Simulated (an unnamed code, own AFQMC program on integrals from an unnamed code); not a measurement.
# PdO3 (singlet): quantum Monte Carlo beside coupled cluster at distance Pd1–O2 = 1.724 Å, def2-SVP

How near does AFQMC come to the top of the ladder for PdO3 (singlet)?

Method: def2-SVP, frozen cores; program: unnamed code, Gaussian basis, and an in-house AFQMC program on its integrals; all values are calculated.

To be run: PBE (unrestricted); CCSD(T) on RHF; CCSDT(Q) on RHF; r2SCAN (unrestricted); PBE0 (unrestricted); B3LYP (unrestricted); wB97M-V (unrestricted); B2PLYP (unrestricted); UHF; CCSD(T) on UHF; CCSDT(Q) on UHF; Phaseless AFQMC, CISD trial on UHF.

7 further runs of the same task are left out: 2 that didn't finish, 5 set aside as unsound or not needed.

### 1 What is computed

The geometry derives from a PBE0/def2-TZVP stationary point (not a proven minimum). One bond is set to the value named and the two fragments are kept rigid. No spin-orbit coupling is included. Elements past krypton take def2 core potentials.

4 atoms, charge 0, spin multiplicity 1.

Atoms are counted from 1 here; the program's logs count them from 0.

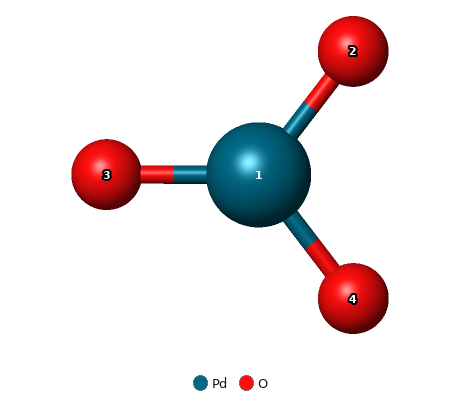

The structure; palladium blue, oxygen red; atoms are numbered from 1 in the order of the file.

### 2 PBE (unrestricted)

in.yaml reads:

```yaml
crystal:
  periodic: [false, false, false]
  atoms:
    - {symbol: Pd, position_ang: [0.000000, 0.000000, 0.042745]}
    - {symbol: O, position_ang: [0.000000, 1.370503, -1.003506]}
    - {symbol: O, position_ang: [0.000000, 0.000000, 1.722695]}
    - {symbol: O, position_ang: [0.000000, -1.370503, -1.003506]}
basis:
  gaussian: {orbitals: def2-SVP}
magnetization: {spin_polarized: true, initial_magnetization: 0}
hamiltonian: {xc: {name: PBE}}
output: {orbitals: {seedname: orbitals}}
```

Run with:

```sh
$ dft run in.yaml --threads 1 --pin off --events-out ev --progress --plain --max-ram 8192MiB --backend cpu
```

The program printed:

```text
Functional definition: PBE
  name "PBE"
  cite "Perdew, Burke & Ernzerhof, Phys. Rev. Lett. 77, 3865 (1996) doi:10.1103/PhysRevLett.77.3865"
  parent pbe
  parameter kappa = 0.804
  parameter beta = 0.06672455060314922
  exchange = pbe_x(kappa = kappa, mu = beta*pi^2/3)
  correlation = pbe_c(beta = beta)
713 factors; their error is unknown
mean field evaluation 1: about -9582.0923 eV, gradient 7.9e1 eV
mean field evaluation 2: about -9348.6824 eV, gradient 2.0e2 eV
mean field evaluation 4: about -9577.8568 eV, gradient 7.5e1 eV
mean field evaluation 8: about -9604.2191 eV, gradient 1.4e-1 eV
mean field evaluation 16: about -9604.7014 eV, gradient 1.5e-1 eV
mean field evaluation 32: about -9542.1781 eV, gradient 1.0e2 eV
mean field evaluation 64: about -9586.6329 eV, gradient 6.8e1 eV
mean field evaluation 96: about -9580.2897 eV, gradient 8.2e1 eV
mean field evaluation 128: about -9604.5501 eV, gradient 1.3e0 eV
mean field evaluation 160: about -9603.1281 eV, gradient 6.5e-2 eV
mean field evaluation 192: about -9602.7189 eV, gradient 1.7e1 eV
mean field evaluation 224: about -9603.2319 eV, gradient 1.2e0 eV
mean field evaluation 256: about -9604.6850 eV, gradient 1.3e0 eV
mean field -9604.70268657 eV, -352.9663134302 hartree, gradient 2.4e-5 eV, S^2 0.944106; 21 other end points of the search recorded, 0 dependent functions left out
reference -9604.70274884 eV, -352.9663157183 hartree; 21, 21 occupied and 52, 52 virtual orbitals, 713 factors
Total energy: -9604.70274884 eV, -352.9663157183 hartree
```

Wall time 28 s (1 thread of AMD EPYC 7R13 (Zen 3), shared host); peak memory 1.8 GiB.

From the report: ⟨S²⟩ of the determinant 0.944 (pure singlet: 0.00). The determinant is far from a pure spin state, so its energy mixes those of several spin states (harmless only where they are near-degenerate, as at dissociation).

### 3 CCSD(T) on RHF

Changes to in.yaml since step 2:

```diff
@@ -9,4 +9,3 @@
   gaussian: {orbitals: def2-SVP}
-magnetization: {spin_polarized: true, initial_magnetization: 0}
-hamiltonian: {xc: {name: PBE}}
-output: {orbitals: {seedname: orbitals}}
+magnetization: {spin_polarized: false}
+correlation: {method: ccsd_t, electrons: outside_noble_gas, hamiltonian_folder: ham}
```

Run with:

```sh
$ dft run in.yaml --threads 1 --pin off --events-out ev --progress --plain --max-ram 24576MiB --backend cuda --devices 0, --max-vram 18GiB
```

The program printed, cut to the lines that bear on the results:

```text
Functional definition: HF
  name "HF"
  cite "Fock, Z. Phys. 61, 126 (1930) doi:10.1007/BF01340294"
  parent pbe
[...]
710 factors; integrals over basis functions are off by at most 1.3e-3 eV
[...]
mean field -9547.24597498 eV, -350.8548182247 hartree, gradient 6.2e-6 eV, S^2 0.000000; 27 other end points of the search recorded, 0 dependent functions left out; unrestricted orbitals would lower it
[...]
determinant -9547.24597498 eV, -350.8548182247 hartree, with singles and doubles -9573.21121285 eV, -351.8090231168 hartree
determinant -9547.23644577 eV, -350.8544680326 hartree, with singles and doubles -9572.92196179 eV, -351.7983933361 hartree
determinant -9547.23504001 eV, -350.8544163722 hartree, with singles and doubles -9573.34637617 eV, -351.8139902770 hartree
[...]
determinant -9546.31121644 eV, -350.8204664819 hartree, with singles and doubles -9573.18557792 eV, -351.8080810503 hartree
[...]
determinant -9546.14565040 eV, -350.8143820422 hartree, with singles and doubles -9573.12145096 eV, -351.8057244279 hartree
determinant -9546.14565040 eV, -350.8143820422 hartree, with singles and doubles -9573.30748323 eV, -351.8125609877 hartree
unrestricted determinant -9553.10507909 eV, -351.0701363292 hartree, S^2 2.0164
7 core orbitals not correlated: weight in the atoms' cores, before any rotation towards them, 0.998 or more for the frozen orbitals, at most 0.001 for the correlated occupied ones
reference -9547.24597498 eV, -350.8548182247 hartree; 14, 14 occupied and 52, 52 virtual orbitals, 710 factors
second order -26.08547874 eV of doubles, -0.00000000 eV of singles
cycle   1  -26.31470336 eV  change   -1.7e-6 eV  update   3.7e-6
perturbative correction -2.95639495 eV, -0.1086455105 hartree
Total energy: -9576.51707328 eV, -351.9305112468 hartree
```

Wall time 34 s (1 × NVIDIA H100 80GB HBM3 with 1 thread of AMD EPYC 7R13 (Zen 3), shared host); peak host memory 1.8 GiB.

From the report: correlation -29.2711 eV; T1 0.142; largest double amplitude 0.14.

This run also writes the integrals to the folder ham.

### 4 CCSDT(Q) on RHF

Changes to in.yaml since step 3:

```diff
@@ -10,2 +10,2 @@
 magnetization: {spin_polarized: false}
-correlation: {method: ccsd_t, electrons: outside_noble_gas, hamiltonian_folder: ham}
+correlation: {method: ccsdt_q, electrons: outside_noble_gas}
```

Same command.

The program printed, cut to the lines that bear on the results:

```text
Functional definition: HF
  name "HF"
  cite "Fock, Z. Phys. 61, 126 (1930) doi:10.1007/BF01340294"
  parent pbe
[...]
1337 factors; integrals over basis functions are off by at most 1.3e-7 eV
[...]
mean field -9547.24664906 eV, -350.8548429969 hartree, gradient 7.2e-6 eV, S^2 0.000000; 27 other end points of the search recorded, 0 dependent functions left out; unrestricted orbitals would lower it
[...]
determinant -9547.24664906 eV, -350.8548429969 hartree, with singles and doubles -9573.21196291 eV, -351.8090506807 hartree
determinant -9547.23711824 eV, -350.8544927454 hartree, with singles and doubles -9572.92272227 eV, -351.7984212834 hartree
determinant -9547.23571131 eV, -350.8544410419 hartree, with singles and doubles -9573.34714297 eV, -351.8140184566 hartree
[...]
determinant -9546.31192617 eV, -350.8204925642 hartree, with singles and doubles -9573.18634025 eV, -351.8081090653 hartree
[...]
determinant -9546.14635642 eV, -350.8144079882 hartree, with singles and doubles -9573.12221469 eV, -351.8057524947 hartree
determinant -9546.14635642 eV, -350.8144079882 hartree, with singles and doubles -9573.30824912 eV, -351.8125891337 hartree
unrestricted determinant -9553.10580213 eV, -351.0701629005 hartree, S^2 2.0164
7 core orbitals not correlated: weight in the atoms' cores, before any rotation towards them, 0.998 or more for the frozen orbitals, at most 0.001 for the correlated occupied ones
reference -9547.24664906 eV, -350.8548429969 hartree; 14, 14 occupied and 52, 52 virtual orbitals, 1337 factors
second order -26.08565406 eV of doubles, -0.00000000 eV of singles
cycle   1  -22.37990700 eV  change     3.7e0 eV  update   4.3e-1
[...]
cycle  46  -28.78979905 eV  change    4.6e-7 eV  update   4.6e-7
perturbative correction -3.02988727 eV, -0.1113463033 hartree
Total energy: -9579.06633538 eV, -352.0241949008 hartree
```

Wall time 44 s (1 × NVIDIA H100 80GB HBM3 with 1 thread of AMD EPYC 7R13 (Zen 3), shared host); peak host memory 1.8 GiB.

From the report: correlation -31.8197 eV; T1 0.172; largest double amplitude 0.26.

### 5 r2SCAN (unrestricted)

Changes to in.yaml since step 4:

```diff
@@ -9,3 +9,3 @@
   gaussian: {orbitals: def2-SVP}
-magnetization: {spin_polarized: false}
-correlation: {method: ccsdt_q, electrons: outside_noble_gas}
+magnetization: {spin_polarized: true, initial_magnetization: 0}
+hamiltonian: {xc: {name: r2SCAN}}
```

Run with:

```sh
$ dft run in.yaml --threads 1 --pin off --events-out ev --progress --plain --max-ram 8192MiB --backend cpu
```

The program printed, cut to the lines that bear on the results:

```text
Functional definition: r2SCAN
  name "r2SCAN"
  cite "Furness, Kaplan, Ning, Perdew & Sun, J. Phys. Chem. Lett. 11, 8208 (2020) doi:10.1021/acs.jpclett.0c02405"
  cite "Furness, Kaplan, Ning, Perdew & Sun, J. Phys. Chem. Lett. 11, 9248 (2020) doi:10.1021/acs.jpclett.0c03077"
  parent r2scan
[...]
713 factors; their error is unknown
[...]
mean field -9607.90067584 eV, -353.0838373680 hartree, gradient 7.2e-6 eV, S^2 1.013474; 24 other end points of the search recorded, 0 dependent functions left out
reference -9607.90071414 eV, -353.0838387756 hartree; 21, 21 occupied and 52, 52 virtual orbitals, 713 factors
Total energy: -9607.90071414 eV, -353.0838387756 hartree
```

Wall time 75 s (1 thread of AMD EPYC 7R13 (Zen 3), shared host); peak memory 1.8 GiB.

From the report: ⟨S²⟩ of the determinant 1.013 (pure singlet: 0.00). The determinant is far from a pure spin state, so its energy mixes those of several spin states (harmless only where they are near-degenerate, as at dissociation).

### 6 PBE0 (unrestricted)

Changes to in.yaml since step 5:

```diff
@@ -10,2 +10,3 @@
 magnetization: {spin_polarized: true, initial_magnetization: 0}
-hamiltonian: {xc: {name: r2SCAN}}
+hamiltonian: {xc: {name: PBE0}}
+output: {orbitals: {seedname: orbitals}}
```

Launched as before.

The program printed, cut to the lines that bear on the results:

```text
Functional definition: PBE0
  name "PBE0"
  cite "Adamo & Barone, J. Chem. Phys. 110, 6158 (1999) doi:10.1063/1.478522"
  cite "Perdew, Burke & Ernzerhof, Phys. Rev. Lett. 77, 3865 (1996) doi:10.1103/PhysRevLett.77.3865"
  parent pbe
[...]
710 factors; integrals over basis functions are off by at most 1.3e-3 eV
[...]
mean field -9601.24967700 eV, -352.8394176689 hartree, gradient 2.9e-5 eV, S^2 1.047092; 14 other end points of the search recorded, 0 dependent functions left out
reference -9601.24972452 eV, -352.8394194155 hartree; 21, 21 occupied and 52, 52 virtual orbitals, 710 factors
Total energy: -9601.24972452 eV, -352.8394194155 hartree
```

Run time: 25 s. Hardware: 1 thread of AMD EPYC 7R13 (Zen 3), shared host; peak memory 1.8 GiB.

From the report: ⟨S²⟩ of the determinant 1.047 (pure singlet: 0.00). The determinant is far from a pure spin state, so its energy mixes those of several spin states (harmless only where they are near-degenerate, as at dissociation).

### 7 B3LYP (unrestricted)

Changes to in.yaml since step 6:

```diff
@@ -10,3 +10,2 @@
 magnetization: {spin_polarized: true, initial_magnetization: 0}
-hamiltonian: {xc: {name: PBE0}}
-output: {orbitals: {seedname: orbitals}}
+hamiltonian: {xc: {name: B3LYP}}
```

The command is unchanged.

The program printed, cut to the lines that bear on the results:

```text
Functional definition: B3LYP
  name "B3LYP"
  cite "Stephens, Devlin, Chabalowski & Frisch, J. Phys. Chem. 98, 11623 (1994) doi:10.1021/j100096a001"
  cite "Becke, Phys. Rev. A 38, 3098 (1988) doi:10.1103/PhysRevA.38.3098"
  cite "Lee, Yang & Parr, Phys. Rev. B 37, 785 (1988) doi:10.1103/PhysRevB.37.785"
  cite "Vosko, Wilk & Nusair, Can. J. Phys. 58, 1200 (1980) doi:10.1139/p80-159"
[...]
710 factors; integrals over basis functions are off by at most 1.3e-3 eV
[...]
mean field -9609.47820305 eV, -353.1418104239 hartree, gradient 2.3e-6 eV, S^2 1.037610; 17 other end points of the search recorded, 0 dependent functions left out
reference -9609.47846211 eV, -353.1418199439 hartree; 21, 21 occupied and 52, 52 virtual orbitals, 710 factors
Total energy: -9609.47846211 eV, -353.1418199439 hartree
```

It took 30 s on 1 thread of AMD EPYC 7R13 (Zen 3), shared host; peak memory 1.8 GiB.

From the report: ⟨S²⟩ of the determinant 1.038 (pure singlet: 0.00). The determinant is far from a pure spin state, so its energy mixes those of several spin states (harmless only where they are near-degenerate, as at dissociation).

### 8 wB97M-V (unrestricted)

Changes to in.yaml since step 7:

```diff
@@ -10,2 +10,3 @@
 magnetization: {spin_polarized: true, initial_magnetization: 0}
-hamiltonian: {xc: {name: B3LYP}}
+hamiltonian: {xc: {name: wB97M-V}}
+output: {orbitals: {seedname: orbitals}}
```

Same command.

The program printed, cut to the lines that bear on the results:

```text
Functional definition: wB97M-V
  name "wB97M-V"
  cite "Mardirossian & Head-Gordon, J. Chem. Phys. 144, 214110 (2016) doi:10.1063/1.4952647"
  cite "Becke, J. Chem. Phys. 107, 8554 (1997) doi:10.1063/1.475007"
  cite "Vydrov & Van Voorhis, J. Chem. Phys. 133, 244103 (2010) doi:10.1063/1.3521275"
  # Of w^i u^j: cxij and so on, Table III.
[...]
  gx(w, u) = 1 - cx + cx01*u + cx10*w
  gss(w, u) = css00 + css04*u^4 + css10*w + css20*w^2 + css43*w^4*u^3
  gos(w, u) = cos00 + cos10*w + (cos20 + cos21*u)*w^2 + (cos60 + cos61*u)*w^6
[...]
      + integral(e_c_pw_mod_opposite_spin*gos(b97_w_opposite, b97_u_opposite)) + vv10(b, c)
710 factors; integrals over basis functions are off by at most 1.3e-3 eV
146 factors; integrals over basis functions are off by at most 1.6e-5 eV
[...]
mean field -9603.30282611 eV, -352.9148695070 hartree, gradient 9.0e-6 eV, S^2 1.051843; 16 other end points of the search recorded, 0 dependent functions left out
reference -9603.30289780 eV, -352.9148721415 hartree; 21, 21 occupied and 52, 52 virtual orbitals, 710 factors
Total energy: -9603.30289780 eV, -352.9148721415 hartree
```

Run time: 2.8 min. Hardware: 1 thread of AMD EPYC 7R13 (Zen 3), shared host; peak memory 1.8 GiB.

From the report: ⟨S²⟩ of the determinant 1.052 (pure singlet: 0.00). The determinant is far from a pure spin state, so its energy mixes those of several spin states (harmless only where they are near-degenerate, as at dissociation).

### 9 B2PLYP (unrestricted)

Changes to in.yaml since step 8:

```diff
@@ -10,3 +10,3 @@
 magnetization: {spin_polarized: true, initial_magnetization: 0}
-hamiltonian: {xc: {name: wB97M-V}}
-output: {orbitals: {seedname: orbitals}}
+hamiltonian: {xc: {name: B2PLYP}}
+correlation: {electrons: outside_noble_gas}
```

The command is unchanged.

The program printed, cut to the lines that bear on the results:

```text
Functional definition: B2PLYP
  name "B2PLYP"
  cite "Grimme, J. Chem. Phys. 124, 034108 (2006) doi:10.1063/1.2148954"
  cite "Becke, Phys. Rev. A 38, 3098 (1988) doi:10.1103/PhysRevA.38.3098"
  cite "Lee, Yang & Parr, Phys. Rev. B 37, 785 (1988) doi:10.1103/PhysRevB.37.785"
[...]
710 factors; integrals over basis functions are off by at most 1.3e-3 eV
[...]
mean field -9588.54643209 eV, -352.3725820293 hartree, gradient 1.1e-8 eV, S^2 1.634066; 21 other end points of the search recorded, 0 dependent functions left out
7 core orbitals not correlated: weight in the atoms' cores, before any rotation towards them, 0.998 or more for the frozen orbitals, at most 0.001 for the correlated occupied ones
reference -9588.54659512 eV, -352.3725880205 hartree; 14, 14 occupied and 52, 52 virtual orbitals, 710 factors
second order -28.98373994 eV of doubles, -0.00000000 eV of singles
Total energy: -9596.37220491 eV, -352.6601738756 hartree
```

Wall time 1.9 min (1 thread of AMD EPYC 7R13 (Zen 3), shared host); peak memory 1.8 GiB.

From the report: ⟨S²⟩ of the determinant 1.634 (pure singlet: 0.00). The determinant is far from a pure spin state, so its energy mixes those of several spin states (harmless only where they are near-degenerate, as at dissociation).

### 10 UHF

Changes to in.yaml since step 9:

```diff
@@ -10,3 +10,3 @@
 magnetization: {spin_polarized: true, initial_magnetization: 0}
-hamiltonian: {xc: {name: B2PLYP}}
-correlation: {electrons: outside_noble_gas}
+hamiltonian: {xc: hf}
+output: {orbitals: {seedname: orbitals}}
```

Run with:

```sh
$ dft run in.yaml --threads 1 --pin off --events-out ev --progress --plain --max-ram 24576MiB --backend cuda --devices 0, --max-vram 18GiB
```

The program printed, cut to the lines that bear on the results:

```text
Functional definition: HF
  name "HF"
  cite "Fock, Z. Phys. 61, 126 (1930) doi:10.1007/BF01340294"
  parent pbe
[...]
710 factors; integrals over basis functions are off by at most 1.3e-3 eV
[...]
mean field -9553.10507909 eV, -351.0701363293 hartree, gradient 1.3e-6 eV, S^2 2.016394; 18 other end points of the search recorded, 0 dependent functions left out
reference -9553.10507909 eV, -351.0701363293 hartree; 21, 21 occupied and 52, 52 virtual orbitals, 710 factors
Total energy: -9553.10507909 eV, -351.0701363293 hartree
```

Run time: 17 s. Hardware: 1 × NVIDIA H100 80GB HBM3 with 1 thread of AMD EPYC 7R13 (Zen 3), shared host; peak host memory 1.8 GiB.

From the report: ⟨S²⟩ of the determinant 2.016 (pure singlet: 0.00). The determinant is far from a pure spin state, so its energy mixes those of several spin states (harmless only where they are near-degenerate, as at dissociation).

### 11 CCSD(T) on UHF

Changes to in.yaml since step 10:

```diff
@@ -10,3 +10,2 @@
 magnetization: {spin_polarized: true, initial_magnetization: 0}
-hamiltonian: {xc: hf}
-output: {orbitals: {seedname: orbitals}}
+correlation: {method: ccsd_t, electrons: outside_noble_gas, hamiltonian_folder: ham}
```

The command is unchanged.

The program printed, cut to the lines that bear on the results:

```text
Functional definition: HF
  name "HF"
  cite "Fock, Z. Phys. 61, 126 (1930) doi:10.1007/BF01340294"
  parent pbe
[...]
710 factors; integrals over basis functions are off by at most 1.3e-3 eV
[...]
mean field -9553.10507909 eV, -351.0701363293 hartree, gradient 2.0e-8 eV, S^2 2.016394; 75 other end points of the search recorded, 0 dependent functions left out
determinant -9553.10507909 eV, -351.0701363293 hartree, with singles and doubles -9574.33431309 eV, -351.8502962893 hartree
determinant -9553.08947160 eV, -351.0695627647 hartree, with singles and doubles -9574.46820577 eV, -351.8552167543 hartree
determinant -9553.07824892 eV, -351.0691503387 hartree, with singles and doubles -9573.97189567 eV, -351.8369776946 hartree
determinant -9553.00518414 eV, -351.0664652576 hartree, with singles and doubles -9574.49596065 eV, -351.8562367276 hartree
[...]
determinant -9553.10507909 eV, -351.0701363293 hartree, with singles and doubles -9574.62405067 eV, -351.8609439488 hartree
determinant -9553.08947160 eV, -351.0695627647 hartree, with singles and doubles -9574.69424376 eV, -351.8635234975 hartree
determinant -9553.00518414 eV, -351.0664652576 hartree, with singles and doubles -9574.72697051 eV, -351.8647261831 hartree
determinant -9552.02549265 eV, -351.0304622595 hartree, with singles and doubles -9574.86385234 eV, -351.8697564978 hartree
7 core orbitals not correlated: weight in the atoms' cores, before any rotation towards them, 0.998 or more for the frozen orbitals, at most 0.001 for the correlated occupied ones
reference -9552.02549265 eV, -351.0304622596 hartree; 14, 14 occupied and 52, 52 virtual orbitals, 710 factors
second order -22.56982365 eV of doubles, -0.00000000 eV of singles
cycle   1  -22.83835537 eV  change    4.3e-6 eV  update   2.0e-5
perturbative correction -1.56731752 eV, -0.0575978564 hartree
Total energy: -9576.43116554 eV, -351.9273541953 hartree
```

Run time: 37 s. Hardware: 1 × NVIDIA H100 80GB HBM3 with 1 thread of AMD EPYC 7R13 (Zen 3), shared host; peak host memory 1.8 GiB.

From the report: ⟨S²⟩ of the determinant 1.128 (pure singlet: 0.00); correlation -24.4057 eV; T1 0.083; largest double amplitude 0.05. The determinant is far from a pure spin state, so its energy mixes those of several spin states (harmless only where they are near-degenerate, as at dissociation).

This run also writes the integrals to the folder ham.

(Continued in part 2 of 2.)
